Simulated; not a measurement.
**Molecular dynamics, with input and output: CH₆B₂O₃**

- system: CH₆B₂O₃, SMILES CB(O)B(O)O
- method: RKS revPBE/def2-SVP

The geometry comes from this level: PBE0-D4/def2-TZVP.

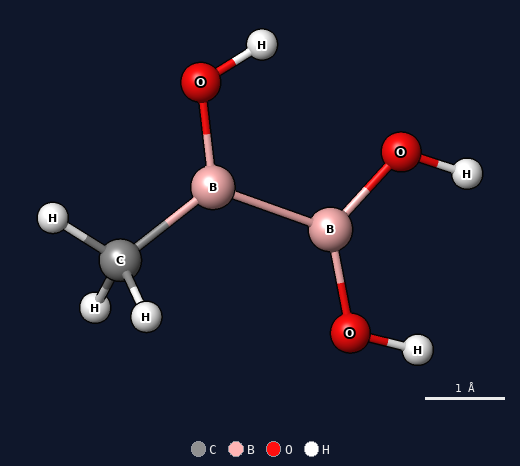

Fig. 1: The starting structure (ball-and-stick view, seen at a tilt). Bond lengths as drawn: B–B 1.73 Å, B–C 1.56 Å, B–O 1.36 to 1.37 Å, C–H 1.09 to 1.10 Å and H–O 0.96 Å.

Summary:

- outcome: finished
- mean temperature over the second half: 858 K
- trajectory: 20 steps, 20 fs
- ensemble: nve
- temperature in the input: 1500 K
- time step: 1 fs
- potential energy (last step): −8622.2738 eV
- SCF solution under orbital rotations (last step): stable
- largest force (length of the vector) (last step): 3.896 eV/Å
- dipole moment (last step): 3.60 D
- hardware: 4 threads of Arm Neoverse V2, 23 GiB of memory available, shared host
- wall time: 24 s (CPU time 87 s)
- peak memory: 0.46 GiB

Notes:

So short a trajectory is not equilibrated.

Input file:
```yaml
crystal:
  periodic: [false, false, false]
  atoms:
    - {symbol: C, position_ang: [0.438222, -0.456892, 1.808994]}
    - {symbol: B, position_ang: [0.575950, -0.394877, 0.253080]}
    - {symbol: O, position_ang: [1.639064, -1.022277, -0.321586]}
    - {symbol: B, position_ang: [-0.521169, 0.413270, -0.808629]}
    - {symbol: O, position_ang: [-0.209808, 0.344098, -2.146025]}
    - {symbol: O, position_ang: [-1.618505, 1.071075, -0.333349]}
    - {symbol: H, position_ang: [1.239988, -1.016904, 2.295028]}
    - {symbol: H, position_ang: [-0.523660, -0.903662, 2.086101]}
    - {symbol: H, position_ang: [0.410043, 0.555976, 2.227178]}
    - {symbol: H, position_ang: [1.631684, -0.926692, -1.279654]}
    - {symbol: H, position_ang: [-0.807287, 0.787402, -2.755425]}
    - {symbol: H, position_ang: [-2.177624, 1.494381, -0.991813]}
basis:
  gaussian: {orbitals: def2-SVP}
hamiltonian: {xc: {name: revPBE}}
md: {timestep: 1 fs, n_steps: 20, ensemble: nve, temperature: 1500, initial_velocities: maxwell_boltzmann, seed: 364}
```

Run as:
```bash
dft run in.yaml --threads 4 --pin off --events-out ev --progress --plain --max-ram 10444MiB
```

Output:
```
Functional definition: revPBE
  name "revPBE"
  cite "Zhang & Yang, Phys. Rev. Lett. 80, 890 (1998) doi:10.1103/PhysRevLett.80.890"
  cite "Perdew, Burke & Ernzerhof, Phys. Rev. Lett. 77, 3865 (1996) doi:10.1103/PhysRevLett.77.3865"
  parameter kappa = 1.245
  parameter beta = 0.06672455060314922
  exchange = pbe_x(kappa = kappa, mu = beta*pi^2/3)
  correlation = pbe_c(beta = beta)
1243 factors; their error is unknown
mean field evaluation 1: about -8607.9758 eV, gradient 8.9e1 eV
mean field evaluation 2: about -8578.0522 eV, gradient 1.5e2 eV
mean field evaluation 4: about -8623.2255 eV, gradient 8.8e0 eV
mean field evaluation 8: about -8623.3826 eV, gradient 2.1e-1 eV
mean field evaluation 16: about -8623.3448 eV, gradient 2.4e-4 eV
mean field -8623.34478770 eV, -316.9020758351 hartree, gradient 4.5e-5 eV, S^2 0.000000; 0 other end points of the search recorded, 0 dependent functions left out
the calculation of the forces begins
reference -8623.34483242 eV, -316.9020774783 hartree; 23, 23 occupied and 91, 91 virtual orbitals, 1243 factors
md step     0: t =     0.00 fs  T =  1500.0 K  F+E_penalty+E_count = -8623.34478770 eV  E_kin = 1.938900 eV  conserved = -8621.40588772 eV  (28 SCF iters)
these checks for a lower state are left out or cut short: starts, cluster_reference, orbital_swaps, neighbouring_geometries, increment
1243 factors; their error is unknown
mean field -8623.17259080 eV, -316.8957477157 hartree, gradient 2.2e-5 eV, S^2 0.000000; 0 other end points of the search recorded, 0 dependent functions left out
[... from here on the field's lines of each further geometry are left out, up to the last ...]
md step     1: t =     1.00 fs  T =  1378.6 K  F+E_penalty+E_count = -8623.17259080 eV  E_kin = 1.782012 eV  conserved = -8621.39057874 eV  (30 SCF iters)
md step     2: t =     2.00 fs  T =  1236.9 K  F+E_penalty+E_count = -8622.97473750 eV  E_kin = 1.598829 eV  conserved = -8621.37590817 eV  (30 SCF iters)
md step     3: t =     3.00 fs  T =  1200.4 K  F+E_penalty+E_count = -8622.94296213 eV  E_kin = 1.551697 eV  conserved = -8621.39126509 eV  (30 SCF iters)
md step     4: t =     4.00 fs  T =  1153.9 K  F+E_penalty+E_count = -8622.88921797 eV  E_kin = 1.491513 eV  conserved = -8621.39770543 eV  (30 SCF iters)
md step     5: t =     5.00 fs  T =  1018.3 K  F+E_penalty+E_count = -8622.70385938 eV  E_kin = 1.316234 eV  conserved = -8621.38762530 eV  (30 SCF iters)
md step     6: t =     6.00 fs  T =   874.0 K  F+E_penalty+E_count = -8622.50973913 eV  E_kin = 1.129736 eV  conserved = -8621.38000268 eV  (30 SCF iters)
md step     7: t =     7.00 fs  T =   802.8 K  F+E_penalty+E_count = -8622.41766135 eV  E_kin = 1.037710 eV  conserved = -8621.37995158 eV  (31 SCF iters)
md step     8: t =     8.00 fs  T =   810.2 K  F+E_penalty+E_count = -8622.43099454 eV  E_kin = 1.047310 eV  conserved = -8621.38368482 eV  (31 SCF iters)
md step     9: t =     9.00 fs  T =   859.7 K  F+E_penalty+E_count = -8622.49671349 eV  E_kin = 1.111199 eV  conserved = -8621.38551437 eV  (31 SCF iters)
md step    10: t =    10.00 fs  T =   932.1 K  F+E_penalty+E_count = -8622.58989925 eV  E_kin = 1.204842 eV  conserved = -8621.38505748 eV  (31 SCF iters)
md step    11: t =    11.00 fs  T =  1016.7 K  F+E_penalty+E_count = -8622.70726967 eV  E_kin = 1.314166 eV  conserved = -8621.39310396 eV  (31 SCF iters)
md step    12: t =    12.00 fs  T =  1033.2 K  F+E_penalty+E_count = -8622.73690517 eV  E_kin = 1.335480 eV  conserved = -8621.40142528 eV  (31 SCF iters)
md step    13: t =    13.00 fs  T =   927.8 K  F+E_penalty+E_count = -8622.58760768 eV  E_kin = 1.199335 eV  conserved = -8621.38827241 eV  (31 SCF iters)
md step    14: t =    14.00 fs  T =   827.4 K  F+E_penalty+E_count = -8622.44612963 eV  E_kin = 1.069517 eV  conserved = -8621.37661225 eV  (31 SCF iters)
md step    15: t =    15.00 fs  T =   838.9 K  F+E_penalty+E_count = -8622.47148572 eV  E_kin = 1.084310 eV  conserved = -8621.38717531 eV  (31 SCF iters)
md step    16: t =    16.00 fs  T =   878.0 K  F+E_penalty+E_count = -8622.52920793 eV  E_kin = 1.134875 eV  conserved = -8621.39433299 eV  (31 SCF iters)
md step    17: t =    17.00 fs  T =   851.6 K  F+E_penalty+E_count = -8622.49366427 eV  E_kin = 1.100736 eV  conserved = -8621.39292875 eV  (30 SCF iters)
md step    18: t =    18.00 fs  T =   760.8 K  F+E_penalty+E_count = -8622.37021153 eV  E_kin = 0.983360 eV  conserved = -8621.38685180 eV  (30 SCF iters)
md step    19: t =    19.00 fs  T =   677.7 K  F+E_penalty+E_count = -8622.25374318 eV  E_kin = 0.875981 eV  conserved = -8621.37776267 eV  (32 SCF iters)
the calculation of the forces begins
reference -8622.27383969 eV, -316.8627192217 hartree; 23, 23 occupied and 91, 91 virtual orbitals, 1243 factors
1243 factors; their error is unknown
mean field evaluation 192: about -8622.2738 eV, gradient 9.6e-2 eV
mean field -8622.27379477 eV, -316.8627175706 hartree, gradient 1.1e-5 eV, S^2 0.000000; 1 other end points of the search recorded, 0 dependent functions left out
the calculation of the forces begins
reference -8622.27383969 eV, -316.8627192217 hartree; 23, 23 occupied and 91, 91 virtual orbitals, 1243 factors
md step    20: t =    20.00 fs  T =   692.9 K  F+E_penalty+E_count = -8622.27379477 eV  E_kin = 0.895618 eV  conserved = -8621.37817674 eV  (30 SCF iters)
```

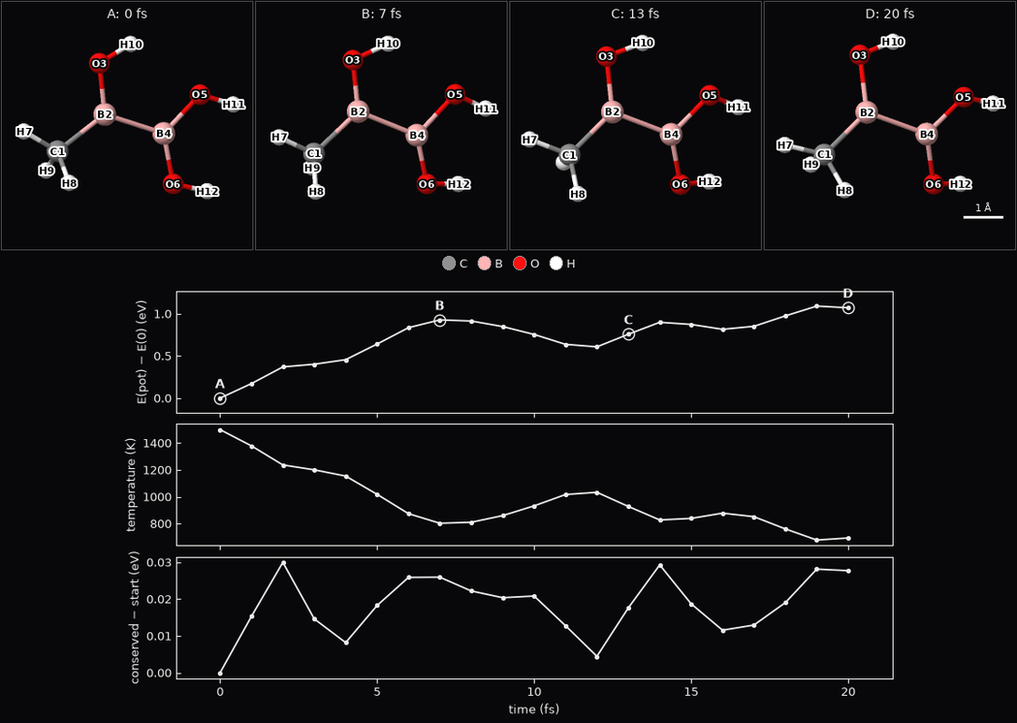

Fig. 2: Frames of the molecular dynamics (ball-and-stick, seen at a tilt) above the curves, on which the letters mark them. The trajectory kept here has 21 frames over 20 fs. The temperature starts at 1500 K, ranges from 678 to 1500 K and averages 858 K over the second half. The potential energy ends 1.071 eV above its first value. The conserved quantity stays within 0.03 eV. After an unweighted best fit of the last frame on the first, the root-mean-square displacement is 0.30 Å.

```
Total energy: -8622.27383969 eV, -316.8627192217 hartree
Atom 0 at     0.233039    -0.596210     1.803805 Å, force     1.437885     3.602569    -0.364450 eV/Å
Atom 1 at     0.566853    -0.544686     0.264240 Å, force     1.711172     0.344813    -1.469624 eV/Å
Atom 2 at     1.870918    -0.811575    -0.417024 Å, force    -2.424878    -0.022400     2.932756 eV/Å
Atom 3 at    -0.572886     0.303350    -0.784788 Å, force    -0.910921     1.087810     1.624782 eV/Å
Atom 4 at    -0.338263     0.142637    -2.103078 Å, force     1.408309    -1.448042    -0.112922 eV/Å
Atom 5 at    -1.530967     1.272387    -0.298771 Å, force     1.344854    -1.168721    -0.209427 eV/Å
Atom 6 at     0.925318    -0.977375     2.544696 Å, force    -0.019687    -1.297895     0.578231 eV/Å
Atom 7 at    -0.864956    -0.626177     1.908885 Å, force     0.076189    -0.316960     0.686231 eV/Å
Atom 8 at     0.529927     0.608375     2.092016 Å, force    -1.035024    -2.307693    -1.037448 eV/Å
Atom 9 at     1.733417    -0.606139    -1.340427 Å, force    -0.208342     0.243323    -1.012340 eV/Å
Atom 10 at    -0.754344     0.729864    -2.699064 Å, force    -1.189264     1.372796    -1.455482 eV/Å
Atom 11 at    -1.729688     1.965509    -0.953901 Å, force    -0.190294    -0.089601    -0.160307 eV/Å
Dipole moment:    -0.294139     0.455498    -0.516882 e Å
```

Trajectory as extended XYZ (Å, eV, eV/Å), 8 of the 21 frames kept, from step=0 to step=20:
```
12
Properties=species:S:1:pos:R:3:forces:R:3 step=0 time_fs=0.0 energy=-8623.34479 temperature=1500.0
C     0.4382   -0.4569    1.8090    0.0805  -0.0401  -0.0980
B     0.5759   -0.3949    0.2531   -0.3180   0.2147  -0.0942
O     1.6391   -1.0223   -0.3216    0.6323  -0.4539   0.4602
B    -0.5212    0.4133   -0.8086    0.1193  -0.0933   0.1448
O    -0.2098    0.3441   -2.1460    0.6694  -0.4061  -0.2401
O    -1.6185    1.0711   -0.3333   -0.1691   0.0290   0.8197
H     1.2400   -1.0169    2.2950    0.4147  -0.2934   0.2873
H    -0.5237   -0.9037    2.0861   -0.4843  -0.2176   0.1413
H     0.4100    0.5560    2.2272   -0.0210   0.5062   0.2120
H     1.6317   -0.9267   -1.2797   -0.0644   0.1098  -0.6831
H    -0.8073    0.7874   -2.7554   -0.4708   0.3438  -0.4260
H    -2.1776    1.4944   -0.9918   -0.3886   0.3008  -0.5240
12
Properties=species:S:1:pos:R:3:forces:R:3 step=3 time_fs=3.0 energy=-8622.94296 temperature=1200.4
C     0.3892   -0.4729    1.8090    0.8428  -3.8808  -0.0473
B     0.6145   -0.4061    0.2408   -2.2989  -0.0031   0.8188
O     1.6701   -0.9833   -0.3370    1.3580  -0.9106  -0.1581
B    -0.5443    0.3950   -0.7741    1.3427  -0.5083  -1.3136
O    -0.2230    0.3077   -2.1527    0.2030  -0.2278   1.0557
O    -1.6052    1.0981   -0.3274   -1.1034   0.9628   0.0458
H     1.1671   -1.1279    2.3463   -0.2911   1.2394  -0.3827
H    -0.5508   -0.8822    2.2604   -0.1574   0.2011  -0.8124
H     0.3677    0.5400    2.0258    0.3557   2.8814   1.4238
H     1.5977   -0.9498   -1.3022    0.0884   0.2498  -0.4262
H    -0.8140    0.8408   -2.6923   -0.4635   0.3293  -0.6432
H    -2.0695    1.6061   -1.0384    0.1237  -0.3333   0.4395
12
Properties=species:S:1:pos:R:3:forces:R:3 step=6 time_fs=6.0 energy=-8622.50974 temperature=874.0
C     0.3455   -0.5107    1.8087    0.2185   1.3562   0.5434
B     0.6354   -0.4173    0.2349   -3.0299  -0.2082   1.2155
O     1.7081   -0.9491   -0.3536    1.1497  -0.9156  -1.7156
B    -0.5575    0.3730   -0.7496    1.3992  -0.3890  -1.9401
O    -0.2356    0.2709   -2.1544   -1.6757   1.5859   0.2816
O    -1.5972    1.1298   -0.3209   -0.6967   0.9266  -0.1831
H     1.0798   -1.1452    2.3718    0.5083   0.9758  -0.0148
H    -0.5928   -0.8446    2.3673    0.1274   0.4923  -1.3914
H     0.3538    0.7083    1.9358    0.4309  -2.3293   0.6382
H     1.5728   -0.9508   -1.3530    0.3640   0.3560   1.2801
H    -0.8512    0.9105   -2.6771    1.2225  -1.4113   0.7141
H    -1.9570    1.6938   -1.0546   -0.0182  -0.4393   0.5723
12
Properties=species:S:1:pos:R:3:forces:R:3 step=9 time_fs=9.0 energy=-8622.49671 temperature=859.7
C     0.3040   -0.5407    1.8113    0.7645   2.8338  -0.5873
B     0.6329   -0.4305    0.2383   -2.1407  -0.7601   0.9694
O     1.7521   -0.9196   -0.3775    0.2455  -0.3576   1.1133
B    -0.5598    0.3481   -0.7402    0.7225   0.1166  -1.7954
O    -0.2559    0.2412   -2.1535   -0.1374  -0.0064   1.8381
O    -1.5925    1.1658   -0.3149    0.6382  -0.5207   0.5318
H     1.0363   -1.0832    2.3985    1.1099   0.0946   0.5425
H    -0.6306   -0.7696    2.3614   -0.5430   0.0869  -0.9541
H     0.3751    0.7103    1.9045    0.1965  -2.5683   0.5042
H     1.5757   -0.9222   -1.3220    0.1352   0.3533  -0.8919
H    -0.8050    0.8814   -2.6190   -0.3926   0.2594  -0.7733
H    -1.8497    1.7524   -1.0317   -0.5986   0.4686  -0.4974
12
Properties=species:S:1:pos:R:3:forces:R:3 step=11 time_fs=11.0 energy=-8622.70727 temperature=1016.7
C     0.2791   -0.5502    1.8114    2.0673   1.2584  -0.5027
B     0.6212   -0.4423    0.2450   -1.0777  -1.2012   0.4315
O     1.7824   -0.9012   -0.3915   -0.6513   0.0121   2.0113
B    -0.5578    0.3318   -0.7420    0.0482   0.6174  -1.5145
O    -0.2706    0.2221   -2.1482    0.7737  -1.0517   2.4217
O    -1.5880    1.1889   -0.3096    0.9914  -0.5616  -0.1207
H     1.0559   -1.0320    2.4382    0.1473   0.0696   0.0428
H    -0.6770   -0.7127    2.3086   -0.8137  -0.2789  -0.5132
H     0.4002    0.5906    1.9084    0.1005  -0.5601   0.5105
H     1.5863   -0.8859   -1.3256    0.0498   0.3503  -1.2368
H    -0.7802    0.8611   -2.6059   -1.2245   1.2836  -1.5002
H    -1.8029    1.8066   -1.0318   -0.4109   0.0621  -0.0295
12
Properties=species:S:1:pos:R:3:forces:R:3 step=14 time_fs=14.0 energy=-8622.44613 temperature=827.4
C     0.2537   -0.5615    1.8088    1.4457  -2.9485  -0.0784
B     0.5976   -0.4683    0.2571    0.4220  -1.3272  -0.5438
O     1.8240   -0.8734   -0.4049   -2.2085   0.4302   0.2541
B    -0.5552    0.3120   -0.7544   -0.9027   1.2978  -0.7007
O    -0.2908    0.1910   -2.1312   -0.8717   1.3507  -0.3049
O    -1.5767    1.2213   -0.3029    1.2978  -0.4174  -0.9453
H     1.0835   -0.9539    2.4945   -1.0827  -0.4377  -0.5240
H    -0.7933   -0.6487    2.1924    0.4295  -0.4452  -0.3870
H     0.4505    0.4309    1.9547    0.4503   4.2445   0.7117
H     1.6111   -0.8078   -1.3885    0.4329   0.1822   1.2332
H    -0.8035    0.8876   -2.6661    0.7256  -1.2857   0.6470
H    -1.7591    1.8834   -1.0252   -0.1383  -0.6436   0.6383
12
Properties=species:S:1:pos:R:3:forces:R:3 step=17 time_fs=17.0 energy=-8622.49366 temperature=851.6
C     0.2395   -0.5859    1.8060    1.0402   2.3861   0.1943
B     0.5771   -0.5043    0.2652    1.3287  -0.5492  -1.1415
O     1.8542   -0.8434   -0.4155   -2.5246   0.3884   1.6077
B    -0.5594    0.3022   -0.7720   -1.1981   1.3846   0.6241
O    -0.3144    0.1656   -2.1149   -0.1513   0.6388  -1.0574
O    -1.5582    1.2508   -0.3005    1.6814  -1.5944  -0.0089
H     1.0296   -0.9152    2.5141   -0.6036  -1.2197   0.1284
H    -0.8764   -0.6216    2.0462    1.2593  -0.3652   0.0938
H     0.5211    0.5374    2.0461   -0.8332  -0.8100  -0.6295
H     1.6677   -0.7134   -1.3714    0.1104   0.1142   0.2372
H    -0.7835    0.8286   -2.6894    0.2393  -0.6591   0.3723
H    -1.7308    1.9175   -0.9770   -0.3485   0.2855  -0.4204
12
Properties=species:S:1:pos:R:3:forces:R:3 step=20 time_fs=20.0 energy=-8622.27379 temperature=692.9
C     0.2330   -0.5962    1.8038    1.4379   3.6026  -0.3644
B     0.5669   -0.5447    0.2642    1.7112   0.3448  -1.4696
O     1.8709   -0.8116   -0.4170   -2.4249  -0.0224   2.9328
B    -0.5729    0.3034   -0.7848   -0.9109   1.0878   1.6248
O    -0.3383    0.1426   -2.1031    1.4083  -1.4480  -0.1129
O    -1.5310    1.2724   -0.2988    1.3449  -1.1687  -0.2094
H     0.9253   -0.9774    2.5447   -0.0197  -1.2979   0.5782
H    -0.8650   -0.6262    1.9089    0.0762  -0.3170   0.6862
H     0.5299    0.6084    2.0920   -1.0350  -2.3077  -1.0374
H     1.7334   -0.6061   -1.3404   -0.2083   0.2433  -1.0123
H    -0.7543    0.7299   -2.6991   -1.1893   1.3728  -1.4555
H    -1.7297    1.9655   -0.9539   -0.1903  -0.0896  -0.1603
```
